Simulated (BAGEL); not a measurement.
# C3H6S (thietane) at HF/3-21G (density fitting with cc-pvqz-jkfit)

What is the vertical singlet–triplet gap of C3H6S (thietane) at HF/3-21G (density fitting with cc-pvqz-jkfit)? 

Program for the calculation: BAGEL 1.2.2.

**Experimental background.**

From NIST CCCBDB, for the gas: dipole moment 1.85 D.

The results are compared with them further down.

## Step 1: Starting point

The species is C3H6S (10 atoms), meant as a singlet with charge 0. As SMILES, `C1CSC1`. The coordinates come from a PBE0-D4/def2-TZVP relaxation.

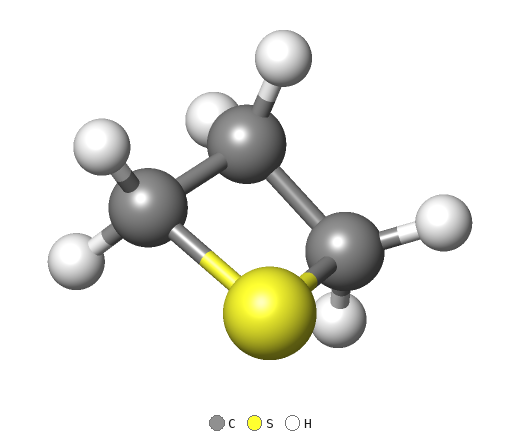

Viewed from a chosen angle; carbon grey, sulfur yellow, hydrogen white.

## Step 2: A single-point energy at HF/3-21G (density fitting with cc-pvqz-jkfit)

input.json reads:

```json
{ "bagel" : [

{
  "title" : "molecule",
  "basis" : "3-21g",
  "df_basis" : "cc-pvqz-jkfit",
  "angstrom" : true,
  "geometry" : [
    { "atom" : "C", "xyz" : [      -0.553650,       0.401340,      -0.248380 ] },
    { "atom" : "C", "xyz" : [      -0.269940,      -1.103970,      -0.307740 ] },
    { "atom" : "S", "xyz" : [       0.943050,      -0.957110,       1.055030 ] },
    { "atom" : "C", "xyz" : [       0.727570,       0.775450,       0.505620 ] },
    { "atom" : "H", "xyz" : [      -0.696780,       0.894710,      -1.212880 ] },
    { "atom" : "H", "xyz" : [      -1.428770,       0.596740,       0.373390 ] },
    { "atom" : "H", "xyz" : [       0.217860,      -1.417360,      -1.232630 ] },
    { "atom" : "H", "xyz" : [      -1.107750,      -1.767310,      -0.096730 ] },
    { "atom" : "H", "xyz" : [       0.624440,       1.496320,       1.315660 ] },
    { "atom" : "H", "xyz" : [       1.543970,       1.081200,      -0.151340 ] }
  ]
},

{ "title" : "hf" },

{ "title" : "print", "file" : "orbitals.molden", "orbitals" : true }

]}
```

Command:

```bash
$ BAGEL_NUM_THREADS=1 BAGEL input.json > input.out
```

The log of the run:

```text
* using 1 threads per process

  ===============================================================
  ===============================================================

  *** Geometry ***

  { "atom" : "C", "xyz" : [     -1.046247,      0.758423,     -0.469370 ] },
  { "atom" : "C", "xyz" : [     -0.510113,     -2.086201,     -0.581544 ] },
  { "atom" : "S", "xyz" : [      1.782106,     -1.808676,      1.993718 ] },
  { "atom" : "C", "xyz" : [      1.374908,      1.465388,      0.955483 ] },
  { "atom" : "H", "xyz" : [     -1.316723,      1.690757,     -2.292011 ] },
  { "atom" : "H", "xyz" : [     -2.699984,      1.127675,      0.705605 ] },
  { "atom" : "H", "xyz" : [      0.411696,     -2.678422,     -2.329333 ] },
  { "atom" : "H", "xyz" : [     -2.093344,     -3.339732,     -0.182793 ] },
  { "atom" : "H", "xyz" : [      1.180021,      2.827635,      2.486237 ] },
  { "atom" : "H", "xyz" : [      2.917680,      2.043172,     -0.285991 ] },

  Number of auxiliary basis functions:      772

  Since a DF basis is specified, we compute 2- and 3-index integrals:
    o Being stored without compression. Storage requirement is 0.017 GB

  Number of basis functions:       52
  Number of electrons      :       40

    * METHOD: MOLECULE                             0.92

  *** RHF ***

  === Nuclear Repulsion ===
   165.2186187261

      * DIIS with orbital gradients will be used.

  === RHF iteration (3-21g) ===
      0       -511.93273510          0.01272070           0.10
      1       -511.97277865          0.00267186           0.10
      2       -511.97512991          0.00102332           0.10
      3       -511.97538635          0.00011672           0.10
      4       -511.97539647          0.00003604           0.10
      5       -511.97539742          0.00001078           0.10
      6       -511.97539751          0.00000323           0.10
      7       -511.97539751          0.00000094           0.10
      8       -511.97539752          0.00000013           0.10
      9       -511.97539752          0.00000004           0.10
     10       -511.97539752          0.00000002           0.10
     11       -511.97539752          0.00000000           0.10
    * SCF iteration converged.

    * Permanent dipole moment:
           (    0.479042,    -0.509899,     0.590723) a.u.

    * METHOD: HF                                   1.41

    * METHOD: PRINT                                0.01

  ===============================================================
```

It took 2.5 s on 1 thread of Arm Neoverse N1, shared host; peak memory 0.11 GiB.

## Step 3: The triplet, same level

input.json reads:

```json
{ "bagel": [

{
  "title": "molecule",
  "basis": "3-21g",
  "df_basis": "cc-pvqz-jkfit",
  "angstrom": "true",
  "geometry": [
    { "atom": "C", "xyz": [      -0.553650,       0.401340,      -0.248380 ] },
    { "atom": "C", "xyz": [      -0.269940,      -1.103970,      -0.307740 ] },
    { "atom": "S", "xyz": [       0.943050,      -0.957110,       1.055030 ] },
    { "atom": "C", "xyz": [       0.727570,       0.775450,       0.505620 ] },
    { "atom": "H", "xyz": [      -0.696780,       0.894710,      -1.212880 ] },
    { "atom": "H", "xyz": [      -1.428770,       0.596740,       0.373390 ] },
    { "atom": "H", "xyz": [       0.217860,      -1.417360,      -1.232630 ] },
    { "atom": "H", "xyz": [      -1.107750,      -1.767310,      -0.096730 ] },
    { "atom": "H", "xyz": [       0.624440,       1.496320,       1.315660 ] },
    { "atom": "H", "xyz": [       1.543970,       1.081200,      -0.151340 ] }
  ]
},

{ "title": "uhf", "nopen": 2 },

{ "title": "print", "file": "orbitals.molden", "orbitals": "true" }

]}
```

Command:

```bash
$ BAGEL_NUM_THREADS=1 BAGEL input.json > input.out
```

The log of the run:

```text
* using 1 threads per process

  ===============================================================
  ===============================================================

  *** Geometry ***

  { "atom" : "C", "xyz" : [     -1.046247,      0.758423,     -0.469370 ] },
  { "atom" : "C", "xyz" : [     -0.510113,     -2.086201,     -0.581544 ] },
  { "atom" : "S", "xyz" : [      1.782106,     -1.808676,      1.993718 ] },
  { "atom" : "C", "xyz" : [      1.374908,      1.465388,      0.955483 ] },
  { "atom" : "H", "xyz" : [     -1.316723,      1.690757,     -2.292011 ] },
  { "atom" : "H", "xyz" : [     -2.699984,      1.127675,      0.705605 ] },
  { "atom" : "H", "xyz" : [      0.411696,     -2.678422,     -2.329333 ] },
  { "atom" : "H", "xyz" : [     -2.093344,     -3.339732,     -0.182793 ] },
  { "atom" : "H", "xyz" : [      1.180021,      2.827635,      2.486237 ] },
  { "atom" : "H", "xyz" : [      2.917680,      2.043172,     -0.285991 ] },

  Number of auxiliary basis functions:      772

  Since a DF basis is specified, we compute 2- and 3-index integrals:
    o Being stored without compression. Storage requirement is 0.017 GB

  Number of basis functions:       52
  Number of electrons      :       40

    * METHOD: MOLECULE                             0.92

  *** Open-shell HF ***

  === Nuclear Repulsion ===
   165.2186187261

      * DIIS with orbital gradients will be used.

  === UHF iteration (3-21g) ===
      0       -511.72572815          0.02818440           0.21
      1       -511.78886283          0.00744250           0.20
      2       -511.79747542          0.00360605           0.20
      3       -511.79915615          0.00125580           0.20
      4       -511.79979865          0.00026865           0.20
      5       -511.79987534          0.00005661           0.20
      6       -511.79988881          0.00003404           0.20
      7       -511.79989458          0.00002085           0.20
      8       -511.79989825          0.00000637           0.20
      9       -511.79989852          0.00000189           0.20
     10       -511.79989853          0.00000095           0.20
     11       -511.79989854          0.00000052           0.20
     12       -511.79989855          0.00000024           0.20
     13       -511.79989855          0.00000016           0.20
     14       -511.79989855          0.00000010           0.20
     15       -511.79989855          0.00000005           0.20
     16       -511.79989855          0.00000002           0.20
     17       -511.79989855          0.00000001           0.20
     18       -511.79989855          0.00000001           0.21
    * SCF iteration converged.

    * S^2 (UHF) is 2.0141

    * Permanent dipole moment:
           (    0.194425,    -0.265177,     0.374260) a.u.

    * METHOD: UHF                                  4.09

    * METHOD: PRINT                                0.01

  ===============================================================
```

Run time: 5.4 s. Hardware: 1 thread of Arm Neoverse N1, shared host; peak memory 0.11 GiB.

## Step 4: Summary of results

At HF/3-21G (density fitting with cc-pvqz-jkfit):

| quantity | value |
| --- | --- |
| singlet: total energy | -511.97540 Eh |
| singlet: dipole moment | 2.33 D |
| singlet: HOMO energy | -9.19 eV |
| singlet: LUMO energy | 4.71 eV |
| singlet: HOMO–LUMO gap | 13.91 eV |
| triplet: total energy | -511.79990 Eh |
| triplet: dipole moment | 1.27 D |
| triplet: ⟨S²⟩ | 2.014 |
| vertical energy of the triplet above the singlet | 4.776 eV |

**Reading.** At this shape the triplet lies 4.78 eV (461 kJ/mol) above the singlet. At HF/3-21G: Experiment gives 1.85 D for the dipole moment (NIST CCCBDB), so the computed value is 0.48 D (26 %) too high.
